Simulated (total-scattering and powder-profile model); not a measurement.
# Fe₃P on a powder diffractometer, simulated

Fe₃P, tetragonal, space group I4̄ (No. 82); a = 9.099 Å and c = 4.389 Å (computed by DFT). The scan is simulated, not measured: kinematic lines for Cu Kα₁ and Kα₂ radiation, an instrument's peak width, crystallites of 25 nm and a microstrain of 0.02 %, a background and counting noise; each point is the mean of five steps.

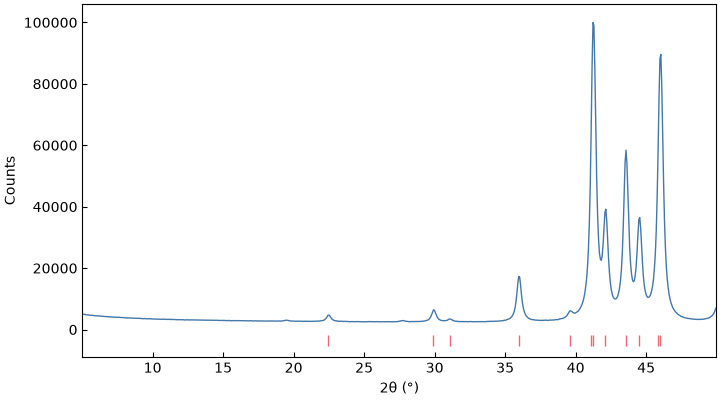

The ticks mark the lines that reach 0.4 % of the strongest. Of the eight that reach 3 % of the strongest, seven form maxima of their own and one merges with a neighbour. The highest peak, at 41.26°, is (321) with d = 2.188 Å. Kα₂ sets a second peak of half the height beside each line, 0.12° higher for (141) at 46.0°, where a line is 0.38° wide, so that the two merge.
